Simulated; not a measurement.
# Mo: a listed cell, distorted in several ways

A set of self-consistent runs on Mo under further strains and shifts, other functionals, to map its energy surface near the listed cell.

The COD entry's cell or inner coordinates are ideal or old and differ from later refinements, so a difference from it is no clean test against experiment.

Program: an electronic-structure code. Level of theory: DFT PBEsol, scalar-relativistic, plane waves, PAW. These are calculated values, not measurements.

1 further run of the same task is left out (set aside as unsound or not needed).

### Step 1. Starting point

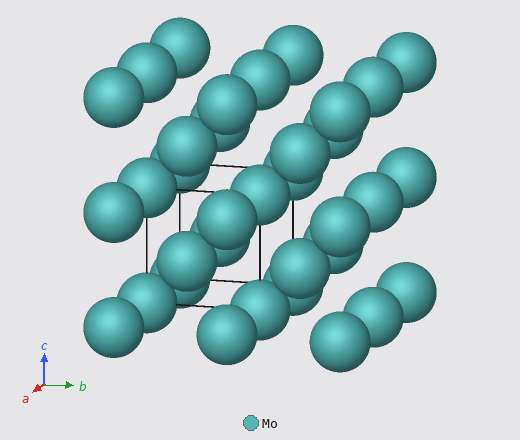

The starting structure, seen slightly off an axis (molybdenum teal). 2×2×2 cells are drawn. Atoms on the faces are drawn again on the opposite ones. The cell drawn here is the conventional one.

As a file:

```cif
data_structure
_symmetry_space_group_name_H-M 'P 1'
_symmetry_Int_Tables_number 1
_cell_length_a 2.7211
_cell_length_b 2.7211
_cell_length_c 2.7211
_cell_angle_alpha 109.471
_cell_angle_beta 109.471
_cell_angle_gamma 109.471
_cell_volume 15.51
loop_
_atom_site_label
_atom_site_type_symbol
_atom_site_fract_x
_atom_site_fract_y
_atom_site_fract_z
_atom_site_occupancy
Mo1 Mo 0.00000 0.00000 0.00000 1
```

The structure comes from the Crystallography Open Database.

### Step 2. A change within a subgroup

Against the listed cell: strain xx, yy, zz, yz, xz, xy = +0.7, +3.7, +3.7, +0.0, +0.0, +0.0 %.

The input, input.yaml:

```yaml
crystal:
  lattice:
    - [-1.58204413, 1.62917413, 1.62917413]
    - [1.58204413, -1.62917413, 1.62917413]
    - [1.58204413, 1.62917413, -1.62917413]
  atoms:
    - { symbol: Mo, position: [0.0, 0.0, 0.0] }
basis:
  ecutwfc: 420
kpoints:
  mp_grid: { grid: [16, 16, 16] }
hamiltonian:
  xc: pbesol
scf:
  occupations: { method: gaussian, width: 0.1 }
output:
  forces: true
  stress: true
  eigenvalues: true
  populations: true
```

Run with:

```bash
> dft run input.yaml --threads 1 --pin off --max-ram 1331MiB --backend cpu --events-out ev --progress --plain --runs-dir out
```

The program printed (excerpt; [...] marks lines left out):

```text
Warning: RAYON_NUM_THREADS=1 ignored (pool sized by the plan → 1); use --threads N
[...]
Pseudopotentials: kind: paw
Pseudopotential: Mo, paw, valence charge 14, recommended cutoff 420 eV (normal), Mo.paw
Functional definition: PBEsol
[...]
Crystal: 1 atoms, lattice volume = 16.796 Å³
Basis set: ecut = 420 eV, 321 PW (Γ), exchange–correlation on 40×40×40 points (8 copies of the dense FFT grid, shifted against one another)
Bands: 11, of which v1, the nominal top of the filled ones, is band 7 counted from 1 (6 counted from 0)
Symmetry: 16 space group operations
Space group: I4/mmm (ITA 139), of the structure as read, at distance tolerance 2.6e-5 Å
k-points: 349 of 4096
[...]
SCF iter   1: F=—  HF=-4897.363007 eV  |F-HF|=—  |Δ(HF+E_count)|=         —  Δρ=5.29e-3  dr2=4.07e-3  ethr=1.77e-3  ⟨swp⟩=5.0  Hψ=22211  notcnv=0
[...]
SCF iter   6: F=-4897.361698 eV  HF=-4897.361698 eV  |F-HF|=2.92e-10  |Δ(HF+E_count)|=   4.29e-8  Δρ=2.73e-6  dr2=3.04e-10  ethr=2.96e-10  ⟨swp⟩=2.2  Hψ=12840  notcnv=0
[...]
SCF converged after 6 iterations
Free energy (F): -4897.361698 eV
[...]
E sigma→0 (E₀):  -4897.360323 eV
Entropy (-TS):   -0.002749 eV (-2.749 meV/atom)
Fermi energy:    19.239239 eV
[...]
--- Forces (eV/Å), atoms counted from 1 ---
  atom   1  Mo     0.00000000    -0.00000000    -0.00000000
[...]
--- Stress (GPa, compression-positive) ---
      -15.829152       0.000000       0.000000
        0.000000     -23.713040       0.000000
        0.000000      -0.000000     -23.713040
  P = ⅓ Tr σ = -21.0851 GPa (-210.851 kbar)
--- Band table (eV; the first three rows and the last of 349) ---
  k-point 0: bands = ["-41.9356", "-15.3657", "-15.3657", "-15.3561", "12.2413", "17.8289", "18.1403", "18.1403", "20.5688", "20.9674", "33.6556"]
[...]
--- Löwdin populations: 1 site ---
  site symbol       q [e]
     0     Mo     13.9145
  spilling = 0.006110 (of n_electrons = 14.000000)
```

Wall time 4.7 s (1 thread of an x86-64 CPU, shared host); peak memory 0.36 GiB.

Per atom:

```csv
atom,Löwdin electrons
Mo1,13.91
```

### Step 3. A distortion of lower symmetry

What differs from the listed cell: strain xx, yy, zz, yz, xz, xy = -8.9, +0.1, +0.1, +0.0, +0.0, +0.0 %.

The input, input.yaml:

```yaml
crystal:
  lattice:
    - [-1.43174656, 1.57313656, 1.57313656]
    - [1.43174656, -1.57313656, 1.57313656]
    - [1.43174656, 1.57313656, -1.57313656]
  atoms:
    - { symbol: Mo, position: [0.0, 0.0, 0.0] }
basis:
  ecutwfc: 420
kpoints:
  mp_grid: { grid: [18, 18, 18] }
hamiltonian:
  xc: pbesol
scf:
  occupations: { method: gaussian, width: 0.1 }
output:
  forces: true
  stress: true
  eigenvalues: true
```

Run with:

```bash
> dft run input.yaml --threads 1 --pin off --max-ram 1331MiB --backend cpu --events-out ev --progress --plain --runs-dir out
```

The program printed (excerpt; [...] marks lines left out):

```text
Warning: RAYON_NUM_THREADS=1 ignored (pool sized by the plan → 1); use --threads N
[...]
[... 3 set-up lines as earlier in the session ...]
[...]
Crystal: 1 atoms, lattice volume = 14.173 Å³
Basis set: ecut = 420 eV, 281 PW (Γ), exchange–correlation on 36×36×36 points (8 copies of the dense FFT grid, shifted against one another)
Bands: 11, of which v1, the nominal top of the filled ones, is band 7 counted from 1 (6 counted from 0)
[... 1 set-up line as earlier in the session ...]
Space group: I4/mmm (ITA 139), of the structure as read, at distance tolerance 2.4e-5 Å
k-points: 480 of 5832
[...]
SCF iter   1: F=—  HF=-4897.283869 eV  |F-HF|=—  |Δ(HF+E_count)|=         —  Δρ=6.75e-3  dr2=3.43e-3  ethr=1.77e-3  ⟨swp⟩=5.0  Hψ=31065  notcnv=0
[...]
SCF iter   6: F=-4897.282817 eV  HF=-4897.282817 eV  |F-HF|=1.82e-12  |Δ(HF+E_count)|=   1.26e-9  Δρ=6.78e-7  dr2=3.12e-11  ethr=4.28e-11  ⟨swp⟩=1.5  Hψ=16873  notcnv=0
[...]
SCF converged after 6 iterations
Free energy (F): -4897.282817 eV
[...]
E sigma→0 (E₀):  -4897.281045 eV
Entropy (-TS):   -0.003544 eV (-3.544 meV/atom)
Fermi energy:    23.469911 eV
[...]
--- Forces (eV/Å), atoms counted from 1 ---
  atom   1  Mo     0.00000000     0.00000000     0.00000000
[...]
--- Stress (GPa, compression-positive) ---
       50.148362       0.000000       0.000000
       -0.000000      15.597884      -0.000000
        0.000000       0.000000      15.597884
  P = ⅓ Tr σ = 27.1147 GPa (271.147 kbar)
--- Band table (eV; the first three rows and the last of 480) ---
  k-point 0: bands = ["-37.7441", "-10.7792", "-10.7792", "-10.7087", "15.9216", "21.1368", "22.4406", "22.4406", "24.3509", "26.0556", "37.7200"]
[...]
```

Wall time 5.3 s (1 thread of an x86-64 CPU, shared host); peak memory 0.38 GiB.

### Step 4. Changed: xc revpbe, occupations.width 0.3

input.yaml, as its differences from that of step 3:

```diff
@@ -12,8 +12,8 @@
 hamiltonian:
-  xc: pbesol
+  xc: revpbe
 scf:
-  occupations: { method: gaussian, width: 0.1 }
+  occupations: { method: gaussian, width: 0.3 }
 output:
   forces: true
+  eigenvalues: true
   stress: true
-  eigenvalues: true
```

Run with:

```bash
> dft run input.yaml --threads 1 --pin off --max-ram 1331MiB --backend cpu --events-out ev --progress --plain --runs-dir out
```

The program printed (excerpt; [...] marks lines left out):

```text
Warning: RAYON_NUM_THREADS=1 ignored (pool sized by the plan → 1); use --threads N
[...]
[... 2 set-up lines as earlier in the session ...]
Functional definition: revPBE
[...]
Crystal: 1 atoms, lattice volume = 14.173 Å³
Basis set: ecut = 420 eV, 281 PW (Γ), exchange–correlation on 36×36×36 points (8 copies of the dense FFT grid, shifted against one another)
Bands: 11, of which v1, the nominal top of the filled ones, is band 7 counted from 1 (6 counted from 0)
[... 2 set-up lines as earlier in the session ...]
k-points: 480 of 5832
[...]
SCF iter   1: F=—  HF=-4960.733285 eV  |F-HF|=—  |Δ(HF+E_count)|=         —  Δρ=3.99e-3  dr2=6.65e-4  ethr=1.77e-3  ⟨swp⟩=4.8  Hψ=27997  notcnv=0
[...]
SCF iter   6: F=-4960.733348 eV  HF=-4960.733348 eV  |F-HF|=1.64e-11  |Δ(HF+E_count)|=   2.03e-9  Δρ=8.74e-7  dr2=2.57e-11  ethr=4.27e-11  ⟨swp⟩=1.4  Hψ=16074  notcnv=0
[...]
SCF converged after 6 iterations
Free energy (F): -4960.733348 eV
[...]
E sigma→0 (E₀):  -4960.717019 eV
Entropy (-TS):   -0.032659 eV (-32.659 meV/atom)
Fermi energy:    23.652274 eV
[...]
--- Forces (eV/Å), atoms counted from 1 ---
  atom   1  Mo     0.00000000     0.00000000    -0.00000000
[...]
--- Stress (GPa, compression-positive) ---
       61.798347       0.000000       0.000000
        0.000000      27.871564       0.000000
        0.000000      -0.000000      27.871564
  P = ⅓ Tr σ = 39.1805 GPa (391.805 kbar)
--- Band table (eV; the first three rows and the last of 480) ---
  k-point 0: bands = ["-37.6431", "-10.6616", "-10.6616", "-10.5902", "16.1692", "21.3315", "22.6359", "22.6359", "24.5606", "26.2622", "37.9349"]
[...]
```

Run time: 4.1 s. Hardware: 1 thread of an x86-64 CPU, shared host; peak memory 0.38 GiB.

```csv
run,ending,energy change,pressure (GPa),gap (eV),force (eV/Å),cycles,time
step 3,converged,-,27.1,0.00,0.00,6,5.3 s
variant,converged,not comparable,39.2,0.00,0.00,6,4.1 s
```

A change of functional puts the total energy on another scale; the pressure goes from 27.1 to 39.2 GPa. The smearing changed too.

### Step 5. Functional and cell changed: r2SCAN

The change: strain xx, yy, zz, yz, xz, xy = +1.3, +1.3, +1.3, +0.0, +0.0, +0.0 %.

The input, input.yaml:

```yaml
crystal:
  lattice:
    - [-1.59118735, 1.59118735, 1.59118735]
    - [1.59118735, -1.59118735, 1.59118735]
    - [1.59118735, 1.59118735, -1.59118735]
  atoms:
    - { symbol: Mo, position: [0.0, 0.0, 0.0] }
basis:
  ecutwfc: 500
kpoints:
  mp_grid: { grid: [18, 18, 18] }
hamiltonian:
  xc: r2scan
scf:
  occupations: { method: gaussian, width: 0.1 }
output:
  forces: true
  stress: true
  eigenvalues: true
```

Run with:

```bash
> dft run input.yaml --threads 1 --pin off --max-ram 1331MiB --backend cpu --events-out ev --progress --plain --runs-dir out
```

The program printed (excerpt; [...] marks lines left out):

```text
Warning: RAYON_NUM_THREADS=1 ignored (pool sized by the plan → 1); use --threads N
[...]
[... 1 set-up line as earlier in the session ...]
Pseudopotential: Mo, paw, valence charge 14, recommended cutoff 500 eV (meta_gga), Mo.paw
Functional definition: r2SCAN
[...]
Crystal: 1 atoms, lattice volume = 16.115 Å³
Basis set: ecut = 500 eV, 381 PW (Γ), exchange–correlation on 96×96×96 points (64 copies of the dense FFT grid, shifted against one another)
Bands: 11, of which v1, the nominal top of the filled ones, is band 7 counted from 1 (6 counted from 0)
Symmetry: 48 space group operations
Space group: Im-3m (ITA 229), of the structure as read, at distance tolerance 2.5e-5 Å
k-points: 195 of 5832
[...]
SCF iter   1: F=—  HF=-4967.584677 eV  |F-HF|=—  |Δ(HF+E_count)|=         —  Δρ=9.77e-3  dr2=1.21e-2  dr2_τ=2.04e-2  ethr=1.77e-3  ⟨swp⟩=5.0  Hψ=13133  notcnv=0
[...]
SCF iter   6: F=-4967.584256 eV  HF=-4967.584256 eV  |F-HF|=6.00e-11  |Δ(HF+E_count)|=   1.04e-9  Δρ=1.19e-6  dr2=1.54e-10  dr2_τ=7.81e-12  ethr=7.02e-11  ⟨swp⟩=2.2  Hψ=7109  notcnv=0
[...]
SCF converged after 6 iterations
Free energy (F): -4967.584256 eV
[...]
E sigma→0 (E₀):  -4967.582823 eV
Entropy (-TS):   -0.002866 eV (-2.866 meV/atom)
Fermi energy:    20.316504 eV
[...]
--- Forces (eV/Å), atoms counted from 1 ---
  atom   1  Mo    -0.00000000    -0.00000000     0.00000000
[...]
--- Stress (GPa, compression-positive) ---
       -7.689491      -0.000000      -0.000000
       -0.000000      -7.689491      -0.000000
        0.000000       0.000000      -7.689491
  P = ⅓ Tr σ = -7.6895 GPa (-76.895 kbar)
--- Band table (eV; the first three rows and the last of 195) ---
  k-point 0: bands = ["-42.9362", "-15.4642", "-15.4642", "-15.4642", "12.7694", "18.9480", "18.9480", "18.9480", "22.1672", "22.1672", "35.5906"]
[...]
```

Run time: 5.3 s. Hardware: 1 thread of an x86-64 CPU, shared host; peak memory 0.4 GiB.

[end of part 1 of 2]
